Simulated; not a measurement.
# MoPt2 (Immm): bands and what follows from them

What do the bands of MoPt2 (Immm) imply? The runs give the Fermi surface and transport coefficients.

Method: DFT r²SCAN, scalar-relativistic, plane waves, PAW.

5 further runs of the same task are left out: 5 set aside as unsound or not needed. Runs told in other sessions of the task aren't counted.

## (1) The starting structure

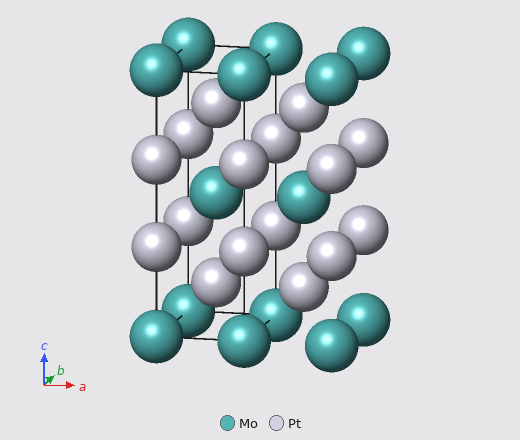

Start, viewed slightly off an axis; molybdenum teal, platinum light grey. 2×1×1 cells are drawn. Atoms on the faces are drawn again on the opposite ones. The cell drawn here is the conventional one.

Coordinates:

```cif
data_structure
_symmetry_space_group_name_H-M 'Immm'
_symmetry_Int_Tables_number 71
_cell_length_a 2.7374
_cell_length_b 3.9284
_cell_length_c 8.2418
_cell_angle_alpha 90.000
_cell_angle_beta 90.000
_cell_angle_gamma 90.000
_cell_volume 88.63
loop_
_atom_site_label
_atom_site_type_symbol
_atom_site_symmetry_multiplicity
_atom_site_Wyckoff_symbol
_atom_site_fract_x
_atom_site_fract_y
_atom_site_fract_z
_atom_site_occupancy
Mo1 Mo 2 a 0.00000 0.00000 0.00000 1
Pt1 Pt 4 i 0.50000 0.50000 0.83635 1
```

Origin of the cell: volume kept, shape and atoms relaxed. An earlier run on this cell at r²SCAN gave 6.98 GPa at 14.771 Å³/atom (14×14×14 mesh), no gap. The cell is compressed at this level.

## (2) Bands on a fine mesh, Fermi surface

File input.yaml:

```yaml
crystal:
  lattice:
    - [-1.3686998731, 1.9641820986, 4.1208803638]
    - [1.3686998731, -1.9641820986, 4.1208803638]
    - [1.3686998731, 1.9641820986, -4.1208803638]
  atoms:
    - { symbol: Mo, position: [0.0, 0.0, 0.0] }
    - { symbol: Pt, position: [0.3363492515, 0.3363492515, 0.0] }
    - { symbol: Pt, position: [0.6636507485, 0.6636507485, 0.0] }
basis:
  ecutwfc: 500
  ecutrho_ratio: 4
kpoints:
  mp_grid: { grid: [14, 14, 14] }
hamiltonian:
  xc: r2scan
scf:
  occupations: { method: gaussian, width: 0.05 }
output:
  forces: true
  stress: true
  eigenvalues: true
  eigenstates:
    nscf_kmesh: { grid: [26, 26, 26] }
    de_dk: true
    e_range: [-2.5, 2.5]
  write_density: true
  write_potential: true
  elf: true
  volumetric_format: npy
```

Started as:

```bash
dft run input.yaml --threads 4 --pin off --max-ram 9216MiB --backend cpu --events-out ev --progress --plain --runs-dir out
```

Log, shortened:

```text
Warning: RAYON_NUM_THREADS=4 ignored (pool sized by the plan → 4); use --threads N
[...]
Pseudopotentials: kind: paw
Pseudopotential: Mo, paw, valence charge 14, recommended cutoff 500 eV (meta_gga), Mo.paw
Pseudopotential: Pt, paw, valence charge 18, recommended cutoff 500 eV (meta_gga), Pt.paw
Functional definition: r2SCAN
[...]
Crystal: 3 atoms, lattice volume = 44.314 Å³
Basis set: ecut = 500 eV, 1101 PW (Γ), exchange–correlation on 144×144×144 points (64 copies of the dense FFT grid, shifted against one another)
Bands: 30, of which v1, the nominal top of the filled ones, is band 25 counted from 1 (24 counted from 0)
Symmetry: 8 space group operations
Space group: Immm (ITA 71), of the structure as read, at distance tolerance 3.5e-5 Å
k-points: 428 of 2744
[...]
SCF iter   1: F=—  HF=-30042.340938 eV  |F-HF|=—  |Δ(HF+E_count)|=         —  Δρ=2.49e-2  dr2=5.18e-1  dr2_τ=9.43e-2  ethr=1.77e-3  ⟨swp⟩=6.0  Hψ=49346  notcnv=0
[...]
SCF iter  11: F=-30042.309115 eV  HF=-30042.309115 eV  |F-HF|=7.28e-12  |Δ(HF+E_count)|=  3.64e-12  Δρ=3.04e-8  dr2=2.69e-13  dr2_τ=3.97e-14  ethr=1.00e-12  ⟨swp⟩=7.8  Hψ=56030  notcnv=0
[...]
NSCF: frozen V_eff on 2471 k-points
SCF converged after 11 iterations
Free energy (F): -30042.309115 eV
[...]
E sigma→0 (E₀):  -30042.307680 eV
Entropy (-TS):   -0.002870 eV (-0.957 meV/atom)
Fermi energy:    23.680197 eV
[...]
--- Forces (eV/Å), atoms counted from 1 ---
  atom   1  Mo     0.00000000     0.00000000    -0.00000000
  atom   2  Pt    -0.00000000     0.00000000     0.00285522
  atom   3  Pt     0.00000000    -0.00000000    -0.00285522
[...]
--- Stress (GPa, compression-positive) ---
        7.009318       0.000000       0.000000
        0.000000       6.984028      -0.000000
        0.000000      -0.000000       6.949500
  P = ⅓ Tr σ = 6.9809 GPa (69.809 kbar)
--- Band table (eV; the first three rows and the last of 428) ---
[...]
--- Fermi surface from the table of eigenstates, both spin states counted (twice the sheets' area in a run without spin) ---
  How far the three rows differ hints at the mesh's error and does not bound it.
  reading                E - E_F (eV)   area (Å⁻²)  resistivity times mean free path along x, y, z (Ω·m²), under one mean free path over the surface
  by tetrahedra                0.0047       36.518  5.1300e-16  1.0632e-15  1.4416e-15
  by the states' slopes  not read: the table lacks a row of a band that the level cuts (widen output.eigenstates.e_range, raise output.eigenstates.top_band)
  on every second point       -0.0107       35.671  5.2058e-16  1.1308e-15  1.4385e-15
```

It took 1.7 min on 4 threads of Arm Neoverse V1, shared host; peak memory 2.3 GiB.

Result: volume 14.771 Å³/atom, pressure 6.98 GPa, no gap.

Bands that cross the Fermi level on the 26×26×26 mesh (edges cut at 2.5 eV from it):

```tsv
spin	band	lowest (eV)	highest (eV)
both	23	-2.50	0.28
both	24	-2.36	0.64
both	25	-2.00	0.94
both	26	-1.39	1.67
```

The maps below are laid out on this run's own conventional cell (a, b, c = 2.737, 3.928, 8.242 Å).

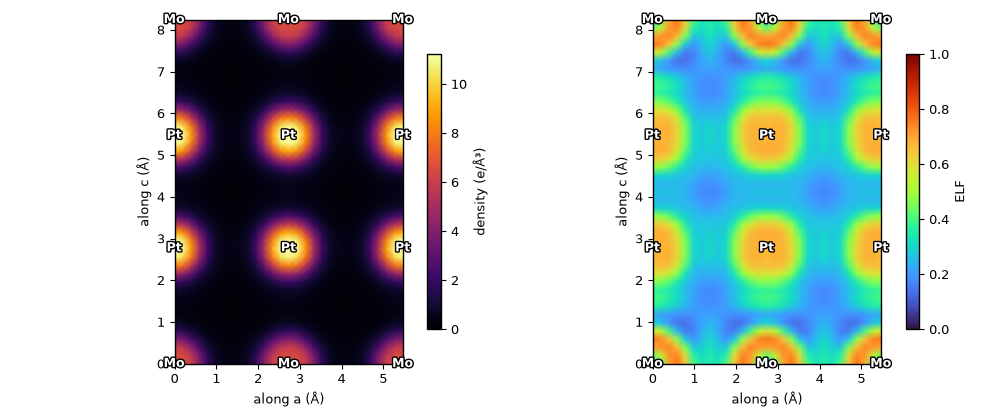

Density (left) and ELF (right) in a lattice plane of the grid's cell (edges 2.74 and 8.24 Å, at 0.000 of the third edge), which holds Mo and Pt. Only atoms in the plane are labelled. Both are smooth fields of the valence electrons: close to the nuclei they are not physical.

## (3) States of the whole zone by energy, transport at constant relaxation time

input.yaml, as its differences from that of step 2:

```diff
@@ -22,9 +22,2 @@
   eigenvalues: true
-  eigenstates:
-    nscf_kmesh: { grid: [26, 26, 26] }
-    de_dk: true
-    e_range: [-2.5, 2.5]
-  write_density: true
-  write_potential: true
-  elf: true
-  volumetric_format: npy
+  states_by_energy: { minimum_broadening: 0.05 }
```

Started as:

```bash
dft run input.yaml --threads 4 --pin off --max-ram 9216MiB --backend cpu --events-out ev --progress --plain --runs-dir out
```

Log:

```text
Warning: RAYON_NUM_THREADS=4 ignored (pool sized by the plan → 4); use --threads N
basis.fft_grid_basis auto: the FFT boxes are laid along the combinations [[1, 0, 1], [0, 1, 1], [0, 0, 1]] of the cell's own vectors, 3.928, 2.737 and 4.766 Å long. The dense box has 30×20×36 points. Along the cell's own vectors, as sized, it would have 36×36×36, 2.16 times as many. Of the 8 symmetry operations that the crystal satisfies within crystal.symmetry.tolerance (time reversal apart; of a slab, those that keep its plane) the dense box along the cell's own vectors carries 8, and the one as laid loses 6 of those. basis.fft_grid_basis: typed keeps the cell's own vectors: state it where this run's energies or levels are differenced outside the engine with another run's, or held beside a run that keeps those vectors.
Engine: dft, aarch64-unknown-linux-gnu
[... 4 set-up lines as earlier in the session ...]
  parameter k0 = 0.174
  parameter k1 = 0.065
  parameter a1 = 4.9479
  exchange = r2scan_x(k0 = k0, k1 = k1, a1 = a1)
  correlation = r2scan_c
Crystal: 3 atoms, lattice volume = 44.314 Å³
Basis set: ecut = 500 eV, 1101 PW (Γ), FFT grids on a1+a3, a2+a3, a3, exchange–correlation on 120×80×144 points (64 copies of the dense FFT grid, shifted against one another)
Bands: 30, of which v1, the nominal top of the filled ones, is band 25 counted from 1 (24 counted from 0)
[... 2 set-up lines as earlier in the session ...]
k-points: 428 of 2744
Non-local potential: Mo, projectors of the file, l = 0: 3, l = 1: 2, l = 2: 2, l = 3: 1
Non-local potential: Pt, projectors of the file, l = 0: 3, l = 1: 2, l = 2: 2, l = 3: 1
PAW form: soft (Blöchl's): semilocal exchange-correlation on the pseudo side does not see the compensation charge
PAW frozen core: Mo, regenerated for the run's functional (the file was generated under x = pbe(κ = 0.804, μ = 0.2195149727645171), c = pbe(β = 0.06672455060314922))
PAW frozen core: Pt, regenerated for the run's functional (the file was generated under x = pbe(κ = 0.804, μ = 0.2195149727645171), c = pbe(β = 0.06672455060314922))
PAW one-centre angular grid: Mo, 590 points (default); XC on 160 Gauss nodes
PAW one-centre angular grid: Pt, 590 points (default); XC on 160 Gauss nodes
Initial density: superposition of atomic densities (neutral atoms: chi_scale 0, normalization atom), corrected by the library's trained network
Initial wavefunctions: pseudopotential atomic-orbital guess
Functional: x = r2scan, c = r2scan; τ floored in thin density (d = 2e-4 eV/Å³)
SCF iter   1: F=—  HF=-30042.341009 eV  |F-HF|=—  |Δ(HF+E_count)|=         —  Δρ=2.49e-2  dr2=5.18e-1  dr2_τ=9.43e-2  ethr=1.77e-3  ⟨swp⟩=6.0  Hψ=49504  notcnv=0
preconditioner: auto → Kerker (q_TF=auto, 2.784 Å⁻¹)  [metal: Δε(μ)=0.003 eV  Ē_g=6.910 eV  σ=0.050 eV  W_gap=0.03  n_scr=10 (ndim 8)  ℏωp=28.4 eV  f_vac=0.000  D(μ)=2.38/eV (n_scr^D=20)]
SCF iter   2: F=—  HF=-30042.305192 eV  |F-HF|=—  |Δ(HF+E_count)|=   3.58e-2  Δρ=7.67e-3  dr2=3.12e-2  dr2_τ=3.72e-2  ethr=1.04e-3  ⟨swp⟩=2.0  Hψ=18065  notcnv=0  defer=271
SCF iter   3: F=—  HF=-30042.307893 eV  |F-HF|=—  |Δ(HF+E_count)|=   2.70e-3  Δρ=3.46e-3  dr2=1.66e-3  dr2_τ=2.09e-4  ethr=6.25e-5  ⟨swp⟩=2.1  Hψ=15878  notcnv=0  defer=271
SCF iter   4: F=—  HF=-30042.309104 eV  |F-HF|=—  |Δ(HF+E_count)|=   1.21e-3  Δρ=4.98e-4  dr2=1.68e-4  dr2_τ=2.78e-5  ethr=3.33e-6  ⟨swp⟩=2.0  Hψ=18160  notcnv=0  defer=271
SCF iter   5: F=—  HF=-30042.309108 eV  |F-HF|=—  |Δ(HF+E_count)|=   3.30e-6  Δρ=1.57e-4  dr2=1.32e-5  dr2_τ=1.40e-6  ethr=3.36e-7  ⟨swp⟩=2.4  Hψ=16709  notcnv=0  defer=271
SCF iter   6: F=—  HF=-30042.309114 eV  |F-HF|=—  |Δ(HF+E_count)|=   6.55e-6  Δρ=3.92e-5  dr2=7.55e-7  dr2_τ=3.37e-8  ethr=2.64e-8  ⟨swp⟩=2.0  Hψ=17818  notcnv=0  defer=271
SCF iter   7: F=-30042.309115 eV  HF=-30042.309115 eV  |F-HF|=4.73e-8  |Δ(HF+E_count)|=   5.95e-7  Δρ=1.10e-5  dr2=4.75e-8  dr2_τ=3.15e-9  ethr=2.00e-10  ⟨swp⟩=7.9  Hψ=53582  notcnv=0
SCF 1 converged in 7 iterations: F = -30042.309115 eV  dr2 = 4.75e-8
NSCF: frozen V_eff on 8 k-points
SCF converged after 7 iterations
Free energy (F): -30042.309115 eV
Harris-Foulkes:  -30042.309115 eV  (|F-HF|=4.73e-8)
Internal energy: -30042.306245 eV  (E = F + TS)
E sigma→0 (E₀):  -30042.307680 eV
Entropy (-TS):   -0.002870 eV (-0.957 meV/atom)
Fermi energy:    23.680182 eV
--- Per-component energies (eV) ---
  E_band       = -333.087686
  E_kinetic    = 1719.455763
  E_local      = -3697.472466  (includes V_loc(G=0)·N_el)
  E_nonlocal   = 543.050119
  E_hartree    = 1358.549671
  E_xc         = -681.731949
  E_vxc        = -935.978338  (∫ρ·V_xc dr)
  E_paw        = -22176.406089  (= ΣΔE_a)
  E_vpaw       = -739.740318  (= ΣTr[D̂ρ^β])
  E_aug_tail   = 0.000308  (compensation charges beyond the density's cutoff)
  E_vtau       = 60.501723  (kinetic-family band-sum trace: ∫τ·v_τ [+ j·A + Jᵃ·Aᵃ] dr)
  E_ewald      = -7107.067409
  E_core_change = -0.684193  (= ΣΔE_core)
  E_smearing   = -0.002870  (= −TS)
  E_closure    = 0.000000  (closes the sum)
  Σ components = -30042.309115   (vs F -30042.309115, Δ=0.00e0)
--- Forces (eV/Å), atoms counted from 1 ---
  atom   1  Mo     0.00000000     0.00000000    -0.00000000
  atom   2  Pt    -0.00000000     0.00000000     0.00281847
  atom   3  Pt     0.00000000    -0.00000000    -0.00281847
  max |Σ_I F_I| component: 8.38e-31 eV/Å
--- Stress (GPa, compression-positive) ---
        7.010110       0.000000       0.000000
        0.000000       6.984453      -0.000000
        0.000000      -0.000000       6.949666
  P = ⅓ Tr σ = 6.9814 GPa (69.814 kbar)
--- Band table (eV; the first three rows and the last of 428) ---
  k-point 0: bands = ["-77.4228", "-77.3895", "-39.8333", "-31.2010", "-31.1467", "-30.9379", "-30.9248", "-30.8754", "-30.8037", "-13.2283", "-13.1670", "-12.5732", "13.3298", "16.9938", "17.8384", "18.3170", "18.6630", "19.2087", "19.4600", "19.7875", "20.4998", "21.1328", "21.4347", "21.4465", "22.4407", "22.7773", "24.8125", "25.8073", "28.1901", "30.7058"]
  k-point 1: bands = ["-77.4214", "-77.3894", "-39.8277", "-31.1999", "-31.1421", "-30.9398", "-30.9296", "-30.8824", "-30.8208", "-13.2223", "-13.1634", "-12.6243", "13.5532", "17.1420", "17.9558", "18.2909", "18.5374", "19.1956", "19.2988", "19.7642", "20.5949", "20.9375", "21.1751", "21.4228", "22.8193", "22.9205", "24.6781", "25.8165", "28.6252", "30.8254"]
  k-point 2: bands = ["-77.4176", "-77.3889", "-39.8116", "-31.1962", "-31.1291", "-30.9537", "-30.9480", "-30.8915", "-30.8667", "-13.2059", "-13.1526", "-12.7654", "14.1779", "17.5488", "18.1472", "18.1524", "18.2255", "19.1288", "19.1583", "19.6236", "20.4477", "20.7099", "21.4444", "21.4490", "22.9479", "23.3264", "24.4547", "25.6892", "29.7014", "31.0084"]
  k-point 427: bands = ["-77.4133", "-77.3990", "-39.8358", "-31.1679", "-31.1013", "-31.0192", "-30.9165", "-30.8914", "-30.7877", "-13.2428", "-13.1628", "-12.5718", "15.4936", "15.8602", "16.4367", "17.0460", "18.1771", "19.3992", "19.5047", "20.3858", "20.4838", "21.4373", "21.4504", "21.7893", "22.7601", "25.3541", "25.4291", "25.6591", "25.7343", "26.1815"]
```

Wall time 24 min (4 threads of Arm Neoverse V1, shared host); peak memory 2.4 GiB.

This gives: volume 14.771 Å³/atom, pressure 6.98 GPa, metallic.

A script then sums the file of states by energy over Fermi windows, for rigid-band transport at a constant relaxation time τ. Negative carriers are holes, and the chemical potential counts from the run's Fermi level:

```tsv
T (K)	electrons added (10¹⁹ cm⁻³)	chemical potential (eV)	σ/τ xx (10²⁰/Ω m s)	Seebeck xx (μV/K)	Seebeck zz (μV/K)	Lorenz xx (10⁻⁸ V²/K²)
600	0	0.008	13.7	8	2	2.41
600	1	0.008	13.7	8	2	2.41
600	-1	0.008	13.7	8	2	2.41
600	10	0.011	13.7	8	2	2.41
600	-10	0.006	13.7	8	2	2.41
600	100	0.033	13.5	8	3	2.41
600	-100	-0.017	13.9	7	1	2.41
900	0	0.008	13.7	12	3	2.37
900	1	0.008	13.7	12	3	2.37
900	-1	0.007	13.7	12	3	2.37
900	10	0.010	13.6	12	3	2.37
900	-10	0.005	13.7	12	3	2.37
900	100	0.033	13.5	12	4	2.37
900	-100	-0.018	13.9	11	2	2.37
```

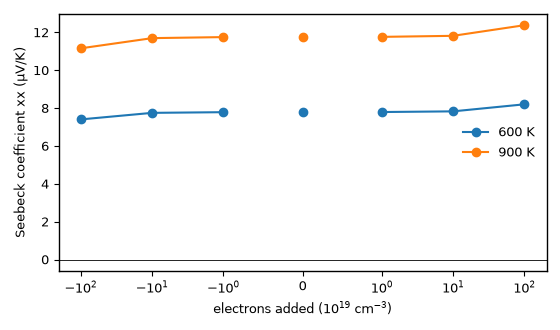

Seebeck coefficient against doping.

## (4) Results

| quantity | value |
| --- | --- |
| Fermi-surface area, spins summed | 36.52 Å⁻² |
| resistivity × mean free path, xx and zz | 0.51, 1.44 × 10⁻¹⁵ Ω m² |
| largest S²σ/τ along x | at 900 K with 100 × 10¹⁹ cm⁻³ electrons, S = 12 μV/K |

**Reading.** On the fine mesh the Fermi surface has sheets from 4 bands. Among the cases computed, S²σ/τ along x is largest at 900 K for electron doping of 100 × 10¹⁹ cm⁻³. That is the edge of the range tried, not a located peak. Spin–orbit coupling is left out, though the cell holds Pt; in elements this heavy it can shift levels and gaps by tenths of an eV.
